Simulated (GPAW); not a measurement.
# MgF2 (Sellaite): G0W0 with GPAW, start to end, part 2 of 2

How does a plane-wave GW calculation on MgF2 (Sellaite) run from the first input to the gap?

GPAW 26.7.0; LDA and many-body steps on it, plane waves. Known limits of the many-body steps: not at the basis limit.

So far. Step 3 (Bands along the symmetry lines): The gap is 6.767 eV, as in the run before at this level. Step 4 (Empty states on the mesh, 4×4×6 mesh, 158 bands): On this mesh the gap is 6.767 eV.

## 5. Screening and self-energy, 4×4×6 mesh, 148 bands, screening to 100 eV

Now the one-shot GW correction: screening in the RPA, then the self-energy of the levels asked for.

This step: G0W0 on LDA, plane waves, PAW.

run.py

```python
import json
import numpy as np
from gpaw.mpi import world
from gpaw.response.g0w0 import G0W0

gw = G0W0('full.gpw',
    filename='gw',
    kpts=[0],
    bands=(22, 26),
    ecut=100,
    nbands=148,
    integrate_gamma='WS',
    ppa=True)
gw.calculate()
res = {mode: {k: v for k, v in r.items() if k != 'sigma_eskwn'}
       for mode, r in gw.all_results.items()}

if world.rank == 0:
    with open('result.json', 'w') as f:
        json.dump(res, f, default=lambda x: x.tolist())
```

Run with:

```bash
$ mpirun -n 8 gpaw python run.py
```

Numbers of over 12 decimals in the logs are rounded to 6 here.

The log of the run:

```text
Using integrator: PointIntegrator
FrequencyGridDescriptor(from 0.000+0.000j to 0.000+27.211j eV, 2 points)
Nonperiodic BCs:  [False False False]
Using integrator: PointIntegrator
FrequencyGridDescriptor(from 0.000+0.000j to 0.000+27.211j eV, 2 points)
Nonperiodic BCs:  [False False False]
  ___  _ _ _
 |   || | | |
 | | || | | |
 |__ ||_____|
 |___|

BZ k-points: Symmetries present (total): 8

  [... matrices ...]
96 k-points: 4 x 4 x 6 Monkhorst-Pack grid + [1/8,1/8,1/12]
28 k-points in the irreducible part of the Brillouin zone
       k-points in crystal coordinates                weights
   0:     0.00000000    0.00000000    0.00000000          1/96
   1:     0.00000000    0.00000000    0.16666667          2/96
   2:     0.00000000    0.00000000    0.33333333          2/96
   3:     0.00000000    0.00000000    0.50000000          1/96
   4:     0.25000000   -0.25000000    0.00000000          2/96
   5:     0.25000000   -0.25000000    0.16666667          4/96
   6:     0.25000000   -0.25000000    0.33333333          4/96
   7:     0.25000000   -0.25000000    0.50000000          2/96
   8:     0.25000000    0.00000000    0.00000000          4/96
   9:     0.25000000    0.00000000    0.16666667          8/96
          ...
  27:     0.50000000    0.50000000    0.50000000          1/96

Distributing spins, k-points and bands (1 x 1 x 4) over 8 processes
Number of blocks: 1

Quasi particle states:
k-points (IBZ indices): [0]
Band range: (22, 26)
  [... matrices ...]
Computational parameters:
Plane wave cut-off: 100 eV
Number of bands: 148
Coulomb cutoff: None
Broadening: 0.1 eV

fxc modes: GW
Kernel: RPA
Using Godby-Needs plasmon-pole approximation:
  Fitting energy: i*E0, E0 = 1.000 Hartree
Summing all q:

Calculating screened Coulomb potential
No Coulomb truncation
FrequencyGridDescriptor(from 0.000+0.000j to 0.000+27.211j eV, 2 points)
Removing empty qpoint cache files...

Calculating chi0 body with:
    Ground state adapter containing:
    Number of spins: 1
    Number of kpoints: 96
    Number of irreducible kpoints: 28
    Number of completely occupied states: 24
    Number of partially occupied states: 24
    Occupied states memory: 4.805419921875 M / cpu

    Linear response parametrization:
    q_c: [0.0, 0.0, 1.3877787807814457e-17]
    Number of frequency points: 2
    Planewave cutoff: 100.0
    Number of bands: 148
    Number of planewaves: 161
    Broadening (eta): 1e-06
    comm.size: 8
    kncomm.size: 8
    blockcomm.size: 1

    Memory estimate of potentially large arrays:
        chi0_wGG: 0.791046 M / cpu
Integrating chi0 body.

Symmetries of q_c:
    Direct symmetries (Uq -> q): 8
    Indirect symmetries (TUq -> q): 0
In total 8 allowed symmetries.

  [... matrices ...]
28 groups of equivalent kpoints. 70.833333% reduction.

Integral kind: response function
Integrating chi0 head and wings.

Symmetries of q_c:
    Direct symmetries (Uq -> q): 8
    Indirect symmetries (TUq -> q): 0
In total 8 allowed symmetries.

  [... matrices ...]
28 groups of equivalent kpoints. 70.833333% reduction.

Integral kind: response function wings

Calculating chi0 body with:
    Ground state adapter containing:
    Number of spins: 1
    Number of kpoints: 96
    Number of irreducible kpoints: 28
    Number of completely occupied states: 24
    Number of partially occupied states: 24
[... the further q-points ...]

Results:
f:      Occupation numbers
eps:     KS-eigenvalues [eV]
vxc:     KS vxc [eV]
exx:     Exact exchange [eV]
sigma:   Self-energies [eV]
dsigma:  Self-energy derivatives
Z:       Renormalization factors
qp:      QP-energies [eV]

k-point 0 (0): (0.000, 0.000, 0.000)                GW
band       f     eps     vxc     exx   sigma  dsigma       Z      qp
                                                                   GW
  22   1.000  -0.618 -24.461 -32.025   4.831  -0.211   0.826  -2.875
  23   1.000  -0.292 -24.506 -32.234   4.945  -0.213   0.824  -2.586
  24   0.000   6.475 -12.797  -7.596  -2.916  -0.117   0.895   8.521
  25   0.000  11.556 -11.691  -5.796  -3.236  -0.127   0.887  13.917
```

It took 3.2 min on 8 MPI ranks of AMD EPYC 7R43, shared host; peak memory 2.7 GiB; 26 min of CPU time.

Numbers from this step:

```yaml
g0w0_gap_on_the_points_computed: 11.11 eV
least_direct_g0w0_gap_on_the_computed_points: 11.11 eV
z_at_the_valence_top: 0.8243
z_at_the_conduction_bottom: 0.8952
starting_gap_on_the_mesh: 6.767 eV
k_of_the_valence_top: 0, 0, 0
k_of_the_conduction_bottom: 0, 0, 0
```

The gap on the mesh goes from 6.77 eV to 11.11 eV, a correction of +4.34 eV.

Limits: finite bands, cutoff and mesh. v1 is the top filled band, c1 the lowest empty one. The levels before and after the correction (eV, zero at the valence-band top of each column):

```tsv
	conduction bottom	valence top
Kohn-Sham	6.77	0.00
G0W0	11.11	0.00
```

```tsv
	level	energy (eV)
Kohn-Sham	Γ v2	-0.326
Kohn-Sham	Γ v1	0.000
Kohn-Sham	Γ c1	6.767
Kohn-Sham	Γ c2	11.849
G0W0	Γ v2	-0.290
G0W0	Γ v1	0.000
G0W0	Γ c1	11.107
G0W0	Γ c2	16.503
```

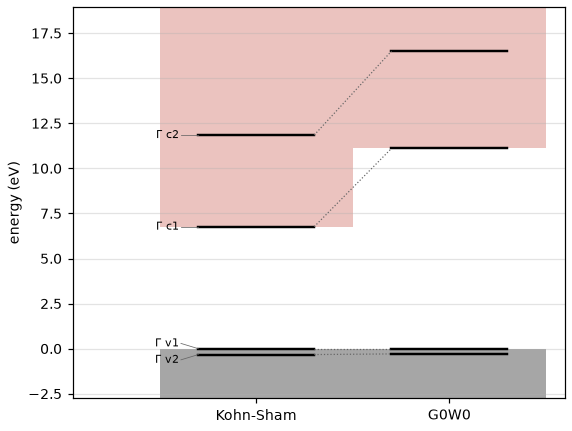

Levels before and after the correction. Shaded: valence and conduction bands.

## 6. Where the time went

Times are wall times on 8 MPI ranks of AMD EPYC 7R43, shared host, good to a factor of about two.

```tsv
step	time	share	memory (GiB)
ground state	21 s	7 %	1.5
bands along the symmetry lines	23 s	8 %	1.6
empty states on the mesh	48 s	17 %	4.5
screening and self-energy	3.2 min	68 %	2.7
```

## 7. Outcome

```json
{
  "LDA gap": "6.77 eV, direct",
  "G0W0 gap on the mesh": "11.11 eV",
  "GW settings": "4×4×6 mesh, 148 bands, screening to 100 eV, Godby-Needs plasmon pole",
  "known limits": "not at the basis limit"
}
```

What this shows: G0W0 moves the gap on the mesh from 6.77 eV to 11.11 eV (+4.34 eV), with Z of 0.82 and 0.90 at the edges. Only 1 of the mesh's irreducible points was corrected, so a valley elsewhere could overtake. The dearest step here is «screening and self-energy». Bands and cutoff are finite, so the gap is not at the basis limit. The miss can reach some tenths of an eV and take either sign; the mesh is an error of its own. These stock PAW sets were not made for GW. In the G0W0 run levels were corrected at 1 k point alone, so a gap called «on the mesh» is the least over those, and an edge elsewhere would be missed.

[Paths, hosts, dates, memory and timing lines, banners, echoed tables and standing remarks are left out of the program output.]

[Logs are printed without paths, hosts, clocks, repeated set-up lines and the standing remarks that a program may print on its own settings, such as how far it seeks lower states.]

[Runs of the session that timed out or met a known fault of the program may be left out.]

[Hosts, paths, dates, database ids (printed as entryN), source tags and the programs' standing remarks are cut or masked in the printed files.]
